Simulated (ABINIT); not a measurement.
# A GW run on CsAuBr3 (I4/mmm) in ABINIT, with inputs changed

Aim: change inputs of a GW run on CsAuBr3 (I4/mmm) and see what moves.

Main program and level: ABINIT 10.8.3; LDA and many-body steps on it, plane waves.

**1. The starting structure**

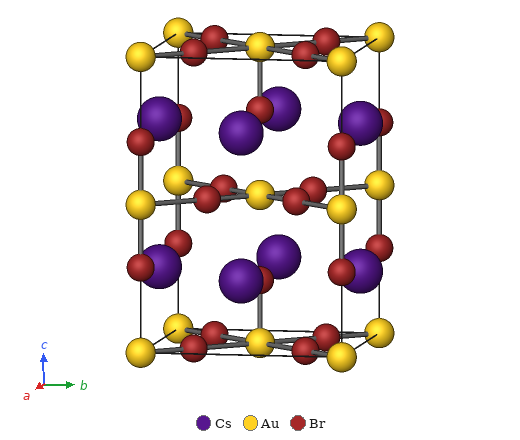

The starting structure, seen slightly off an axis (caesium purple, gold yellow, bromine red). This picture shows the conventional cell, with its axes. Some periodic images of atoms are drawn too.

Coordinates:

```cif
data_structure
_symmetry_space_group_name_H-M 'P 1'
_symmetry_Int_Tables_number 1
_cell_length_a 7.8784
_cell_length_b 7.8784
_cell_length_c 7.8784
_cell_angle_alpha 120.999
_cell_angle_beta 120.999
_cell_angle_gamma 88.279
_cell_volume 340.40
loop_
_atom_site_label
_atom_site_type_symbol
_atom_site_fract_x
_atom_site_fract_y
_atom_site_fract_z
_atom_site_occupancy
Cs1 Cs 0.75000 0.25000 0.50000 1
Cs2 Cs 0.25000 0.75000 0.50000 1
Au3 Au 0.00000 0.00000 0.00000 1
Au4 Au 0.50000 0.50000 0.00000 1
Br5 Br 0.22200 0.22200 0.44400 1
Br6 Br 0.22200 0.77800 0.00000 1
Br7 Br 0.77800 0.77800 0.55600 1
Br8 Br 0.77800 0.22200 0.00000 1
Br9 Br 0.71220 0.71220 0.00000 1
Br10 Br 0.28780 0.28780 0.00000 1
```

The cell and positions come from the Crystallography Open Database and are kept as given unless a step says otherwise. Spin-orbit coupling is left out unless a step names it.

**2. Screening, 2×2×2 mesh, 204 bands, screening to 114.3 eV**

This step: ABINIT 10.8.3; RPA screening on LDA, plane waves, norm-conserving pseudopotentials.

The RPA dielectric matrix is built and inverted for each q.

run.abi reads:

```
acell 3*1.0 Angstrom
rprim 
  -3.879600000000 3.879600000000 5.653950000000
  3.879600000000 -3.879600000000 5.653950000000
  3.879600000000 3.879600000000 -5.653950000000
ntypat 3
znucl 55 79 35
natom 10
typat 1 1 2 2 3 3 3 3 3 3
xred 
  0.750000000000 0.250000000000 0.500000000000
  0.250000000000 0.750000000000 0.500000000000
  0.000000000000 0.000000000000 0.000000000000
  0.500000000000 0.500000000000 0.000000000000
  0.222000000000 0.222000000000 0.444000000000
  0.222000000000 0.778000000000 0.000000000000
  0.778000000000 0.778000000000 0.556000000000
  0.778000000000 0.222000000000 0.000000000000
  0.712200000000 0.712200000000 0.000000000000
  0.287800000000 0.287800000000 0.000000000000
pp_dirpath "pseudos"
pseudos "Cs.upf, Au.upf, Br.upf"
ecut 28
ngkpt 2 2 2
nshiftk 1
shiftk 0 0 0
kptopt 1
chksymbreak 0
istwfk *1
occopt 1
irdwfk 1
optdriver 3
nband 204
ecuteps 4.2
inclvkb 2
awtr 1
symchi 1
indata_prefix "in"
outdata_prefix "out"
tmpdata_prefix "tmp"
```

Launch:

```console
$ OMP_NUM_THREADS=1 mpirun -n 4 abinit run.abi > log
```

The program printed:

```text
.Version 10.8.3 of ABINIT. v10.8.2 released Aug 2026.

 Symmetries : space group I4/m m m (#139); Bravais tI (body-center tetrag.)
[... echo of the input left out ...]
== DATASET  1 ==================================================================
-   mpi_nproc: 4, omp_nthreads: 1 (-1 if OMP is not activated)

--- !DatasetInfo
iteration_state: {dtset: 1, }
dimensions: {natom: 10, nkpt: 4, mband: 204, nsppol: 1, nspinor: 1, nspden: 1, mpw: 16300, }
cutoff_energies: {ecut:  28.0, pawecutdg:  -1.0, }
electrons: {nelect:   9.80000000E+01, charge:   0.00000000E+00, occopt:   1.00000000E+00, tsmear:   1.00000000E-02, }

 SCREENING: Calculation of the susceptibility and dielectric matrices

 Based on a program developped by R.W. Godby, V. Olevano, G. Onida, and L. Reining.
 Incorporated in ABINIT by V. Olevano, G.-M. Rignanese, and M. Torrent.
.Using double precision arithmetic ; gwpc =  8

[... cell and pseudopotentials left out ...]
--------------------------------------------------------------------------------

 ==== K-mesh for the wavefunctions ====
 Number of points in the irreducible wedge :     4
[... list of points left out ...]
 Together with 16 symmetry operations and time-reversal symmetry
 yields     8 points in the full Brillouin Zone.

 ==== Q-mesh for the screening function ====
 Number of points in the irreducible wedge :     4
[... list of points left out ...]
 Together with 16 symmetry operations and time-reversal symmetry
 yields     8 points in the full Brillouin Zone.

 setmesh: FFT mesh size selected  =    45x   45x   45
          total number of points  =        91125

 vcoul_init : cutoff-mode = AUXILIARY_FUNCTION
 q-points for optical limit:   1
     1)      0.000010    0.000020    0.000030

- screening: taking advantage of time-reversal symmetry
- Maximum band index for partially occupied states nbvw = 49
- Remaining bands to be divided among processors   nbcw = 155
- Number of bands treated by each node ~38

 Number of electrons calculated from density =   98.0000; Expected =   98.0000
 average of density, n =  0.042662
 r_s =    1.7754
 omega_plasma =   19.9240 [eV]

 calculating chi0 at frequencies [eV] :
  1    0.000000E+00    0.000000E+00
  2    0.000000E+00    1.992404E+01

--------------------------------------------------------------------------------
  q-point number  1        q = ( 0.000000, 0.000000, 0.000000) [r.l.u.]
--------------------------------------------------------------------------------
[... chi0 elements left out ...]
 For q-point:  0.000010 0.000020 0.000030
  dielectric constant =  21.1439
  dielectric constant without local fields =  25.7426

  Average fulfillment of the sum rule on Im[epsilon] for q-point    1 :     56.57  [%]
[... wings left out ...]
  q-point number  2        q = ( 0.500000, 0.000000, 0.000000) [r.l.u.]
--------------------------------------------------------------------------------
[... chi0 elements left out ...]
  Average fulfillment of the sum rule on Im[epsilon] for q-point    2 :     63.16  [%]

 [... 2 further q-points ...]
```

It took 5.5 min on 4 MPI ranks of Intel Xeon Platinum 8488C (Sapphire Rapids), shared host; peak memory 4 GiB; 22 min of CPU time.

This step gave:

```yaml
eps_infinity_with_local_fields_on_this_mesh_along_the_program_s_q_direction: 21.14
the_same_without_local_fields: 25.74
plasma_frequency: 19.92 eV
plane_waves_in_the_screening_matrix: 941
```

Local fields lower ε∞ by 18 %. On a Γ-centred mesh this coarse the value itself is usually too large, while a short band sum pulls it down.

**3. Base**

The self-energy is evaluated for the states that the input lists, and the levels follow from it, in one-shot runs by the linearised quasiparticle equation.

This step: G0W0 on LDA, plane waves, norm-conserving pseudopotentials.

run.abi, as its differences from that of step 2:

```diff
@@ -31,8 +31,17 @@
 irdwfk 1
-optdriver 3
+optdriver 4
 nband 204
+gwcalctyp 0
+ecutsigx 28
+symsigma 1
+nkptgw 2
+kptgw 
+  0.5000000000 0.0000000000 0.0000000000
+  0.0000000000 0.0000000000 0.0000000000
+bdgw 
+  48 51
+  48 51
 ecuteps 4.2
-inclvkb 2
-awtr 1
-symchi 1
+irdscr 1
+ppmodel 1
 indata_prefix "in"
```

The program printed:

```text
.Version 10.8.3 of ABINIT. v10.8.2 released Aug 2026.

 Symmetries : space group I4/m m m (#139); Bravais tI (body-center tetrag.)
[... echo of the input left out ...]
== DATASET  1 ==================================================================
-   mpi_nproc: 4, omp_nthreads: 1 (-1 if OMP is not activated)

--- !DatasetInfo
iteration_state: {dtset: 1, }
dimensions: {natom: 10, nkpt: 4, mband: 204, nsppol: 1, nspinor: 1, nspden: 1, mpw: 16300, }
cutoff_energies: {ecut:  28.0, pawecutdg:  -1.0, }
electrons: {nelect:   9.80000000E+01, charge:   0.00000000E+00, occopt:   1.00000000E+00, tsmear:   1.00000000E-02, }

 SIGMA: Calculation of the GW corrections

 Based on a program developped by R.W. Godby, V. Olevano, G. Onida, and L. Reining.
 Incorporated in ABINIT by V. Olevano, G.-M. Rignanese, and M. Torrent.
.Using double precision arithmetic ; gwpc =  8

[... cell and pseudopotentials left out ...]
--------------------------------------------------------------------------------

 ==== K-mesh for the wavefunctions ====
 Number of points in the irreducible wedge :     4
[... list of points left out ...]
 Together with 16 symmetry operations and time-reversal symmetry
 yields     8 points in the full Brillouin Zone.

 ==== Q-mesh for screening function ====
 Number of points in the irreducible wedge :     4
[... list of points left out ...]
 Together with 16 symmetry operations and time-reversal symmetry
 yields     8 points in the full Brillouin Zone.

 vcoul_init : cutoff-mode = AUXILIARY_FUNCTION
 q-points for optical limit:   1
     1)      0.000010    0.000020    0.000030
 setmesh: FFT mesh size selected  =   120x  120x  120
          total number of points  =      1728000

 Number of electrons calculated from density =   98.0000; Expected =   98.0000
 average of density, n =  0.042662
 r_s =    1.7754
 omega_plasma =   19.9240 [eV]

 === KS Band Gaps ===
  >>>> For spin  1
   Minimum direct gap =   0.9500 [eV], located at k-point      :   0.5000  0.0000  0.0000
   Fundamental gap    =   0.9500 [eV], Top of valence bands at :   0.5000  0.0000  0.0000
                                       Bottom of conduction at :   0.5000  0.0000  0.0000
 SIGMA fundamental parameters:
 PLASMON POLE MODEL  1
 number of plane-waves for SigmaX                16297
 number of plane-waves for SigmaC and W            941
 number of plane-waves for wavefunctions         16297
 number of bands                                   204
 number of independent spin polarizations            1
 number of spinorial components                      1
 number of k-points in IBZ                           4
 number of q-points in IBZ                           4
 number of symmetry operations                      16
 number of k-points in BZ                            8
 number of q-points in BZ                            8
 number of frequencies for dSigma/dE                 9
 frequency step for dSigma/dE [eV]                0.25
 number of omega for Sigma on real axis              0
 max omega for Sigma on real axis  [eV]           0.00
 zcut for avoiding poles [eV]                     0.10

 EPSILON^-1 parameters (SCR file):
 dimension of the eps^-1 matrix on file            941
 dimension of the eps^-1 matrix used               941
 number of plane-waves for wavefunctions         16297
 number of bands                                   204
 number of q-points in IBZ                           4
 number of frequencies                               2
 number of real frequencies                          1
 number of imag frequencies                          1

 matrix elements of self-energy operator (all in [eV])

 Perturbative Calculation

--- !SelfEnergy_ee
iteration_state: {dtset: 1, }
kpoint     : [   0.500,    0.000,    0.000, ]
spin       : 1
KS_gap     :    0.950
QP_gap     :    1.714
Delta_QP_KS:    0.764
data: !SigmaeeData |
     Band     E0 <VxcDFT>   SigX SigC(E0)      Z dSigC/dE  Sig(E)    E-E0       E
       48   1.429 -15.325 -18.836   3.533   0.764  -0.309 -15.308   0.017   1.446
       49   1.889 -16.374 -18.623   2.769   0.777  -0.286 -15.969   0.405   2.294
       50   2.839 -16.176 -13.583  -1.098   0.781  -0.280 -15.008   1.168   4.008
       51   5.551 -12.920  -8.471  -2.752   0.797  -0.255 -11.568   1.353   6.904

--- !SelfEnergy_ee
iteration_state: {dtset: 1, }
kpoint     : [   0.000,    0.000,    0.000, ]
spin       : 1
KS_gap     :    2.153
QP_gap     :    3.416
Delta_QP_KS:    1.264
data: !SigmaeeData |
     Band     E0 <VxcDFT>   SigX SigC(E0)      Z dSigC/dE  Sig(E)    E-E0       E
       48   1.569 -14.464 -17.937   3.397   0.770  -0.299 -14.522  -0.059   1.511
       49   1.569 -14.464 -17.937   3.397   0.770  -0.299 -14.522  -0.059   1.511
       50   3.722 -17.770 -15.016  -1.118   0.737  -0.357 -16.565   1.205   4.927
       51   4.837 -14.850 -11.061  -2.106   0.795  -0.258 -13.513   1.337   6.174

== END DATASET(S) ==============================================================
================================================================================

 -outvars: echo values of variables after computation  --------
           etotal      0.0000000000E+00
            nband         204
             nkpt           4
          spgroup         139
 [... the other variables as echoed above ...]

 Calculation completed.
```

Wall time 1.8 min (4 MPI ranks); peak memory 8.7 GiB; 7.3 min of CPU time.

Numbers from this step:

| Quantity | Value |
| --- | --- |
| G0W0 gap on the points computed | 1.714 eV |
| starting gap on the mesh | 0.9502 eV |
| k of the valence top | 0.5, 0, 0 |
| k of the conduction bottom | 0.5, 0, 0 |
| Z at the valence top | 0.777 |
| Z at the conduction bottom | 0.781 |
| least direct G0W0 gap on the computed points | 1.714 eV |

The gap on the mesh goes from 0.95 eV to 1.71 eV, a correction of +0.76 eV.

**4. Exchange cutoff**

run.abi, as its differences from that of step 3:

```diff
@@ -34,3 +34,3 @@
 gwcalctyp 0
-ecutsigx 28
+ecutsigx 4.2
 symsigma 1
```

The program printed:

```text
.Version 10.8.3 of ABINIT. v10.8.2 released Aug 2026.

 Symmetries : space group I4/m m m (#139); Bravais tI (body-center tetrag.)
[... echo of the input left out ...]
== DATASET  1 ==================================================================
-   mpi_nproc: 4, omp_nthreads: 1 (-1 if OMP is not activated)

--- !DatasetInfo
iteration_state: {dtset: 1, }
dimensions: {natom: 10, nkpt: 4, mband: 204, nsppol: 1, nspinor: 1, nspden: 1, mpw: 16300, }
cutoff_energies: {ecut:  28.0, pawecutdg:  -1.0, }
electrons: {nelect:   9.80000000E+01, charge:   0.00000000E+00, occopt:   1.00000000E+00, tsmear:   1.00000000E-02, }

 SIGMA: Calculation of the GW corrections

 Based on a program developped by R.W. Godby, V. Olevano, G. Onida, and L. Reining.
 Incorporated in ABINIT by V. Olevano, G.-M. Rignanese, and M. Torrent.
.Using double precision arithmetic ; gwpc =  8

[... cell and pseudopotentials left out ...]
--------------------------------------------------------------------------------

 ==== K-mesh for the wavefunctions ====
 Number of points in the irreducible wedge :     4
[... list of points left out ...]
 Together with 16 symmetry operations and time-reversal symmetry
 yields     8 points in the full Brillouin Zone.

 ==== Q-mesh for screening function ====
 Number of points in the irreducible wedge :     4
[... list of points left out ...]
 Together with 16 symmetry operations and time-reversal symmetry
 yields     8 points in the full Brillouin Zone.

 vcoul_init : cutoff-mode = AUXILIARY_FUNCTION
 q-points for optical limit:   1
     1)      0.000010    0.000020    0.000030
 setmesh: FFT mesh size selected  =    45x   45x   45
          total number of points  =        91125

 Number of electrons calculated from density =   98.0000; Expected =   98.0000
[...]
number of omega for Sigma on real axis              0
 max omega for Sigma on real axis  [eV]           0.00
 zcut for avoiding poles [eV]                     0.10

 EPSILON^-1 parameters (SCR file):
 dimension of the eps^-1 matrix on file            941
 dimension of the eps^-1 matrix used               941
 number of plane-waves for wavefunctions         16297
 number of bands                                   204
 number of q-points in IBZ                           4
 number of frequencies                               2
 number of real frequencies                          1
 number of imag frequencies                          1

 matrix elements of self-energy operator (all in [eV])

 Perturbative Calculation

--- !SelfEnergy_ee
iteration_state: {dtset: 1, }
kpoint     : [   0.500,    0.000,    0.000, ]
spin       : 1
KS_gap     :    0.950
QP_gap     :    1.696
Delta_QP_KS:    0.746
data: !SigmaeeData |
     Band     E0 <VxcDFT>   SigX SigC(E0)      Z dSigC/dE  Sig(E)    E-E0       E
       48   1.429 -15.325 -17.615   3.533   0.764  -0.309 -14.375   0.950   2.379
       49   1.889 -16.374 -16.965   2.769   0.777  -0.286 -14.681   1.693   3.582
       50   2.839 -16.176 -11.957  -1.098   0.781  -0.280 -13.737   2.439   5.278
[...]
--- !SelfEnergy_ee
iteration_state: {dtset: 1, }
kpoint     : [   0.000,    0.000,    0.000, ]
spin       : 1
KS_gap     :    2.153
QP_gap     :    4.356
Delta_QP_KS:    2.203
data: !SigmaeeData |
     Band     E0 <VxcDFT>   SigX SigC(E0)      Z dSigC/dE  Sig(E)    E-E0       E
[...]
50   3.722 -17.770 -12.912  -1.118   0.737  -0.357 -15.014   2.756   6.478
       51   4.837 -14.850  -9.598  -2.106   0.795  -0.258 -12.350   2.500   7.337

== END DATASET(S) ==============================================================
================================================================================

 -outvars: echo values of variables after computation  --------
           etotal      0.0000000000E+00
            nband         204
             nkpt           4
          spgroup         139
 [... the other variables as echoed above ...]

 Calculation completed.
```

Run time: 75 s. Hardware: 4 MPI ranks; peak memory 2.8 GiB; 5 min of CPU time.

Numbers from this step:

| Property | Result |
| --- | --- |
| G0W0 gap on the points computed | 1.696 eV |
| starting gap on the mesh | 0.9502 eV |
| k of the valence top | 0.5, 0, 0 |
| k of the conduction bottom | 0.5, 0, 0 |
| Z at the valence top | 0.777 |
| Z at the conduction bottom | 0.781 |
| least direct G0W0 gap on the computed points | 1.696 eV |

[end of part 1 of 2]

[Paths, hosts, dates, memory and timing lines, banners, echoed tables and standing remarks are left out of the program output.]

[Logs are printed without paths, hosts, clocks, repeated set-up lines and the standing remarks that a program may print on its own settings, such as how far it seeks lower states.]

[Runs of the session that timed out or met a known fault of the program may be left out.]

[Hosts, paths, dates, database ids (printed as entryN), source tags and the programs' standing remarks are cut or masked in the printed files.]

[G0W0 gaps are taken among the corrected bands and points alone; a level outside them can change the order at an edge.]

[Where the unnamed code stands beside ABINIT at settings called matched, ABINIT's density can come from a denser mesh and the files from another edition; pairs whose starting gaps differed by over 0.03 eV were left out, so agreement reads better than it is.]
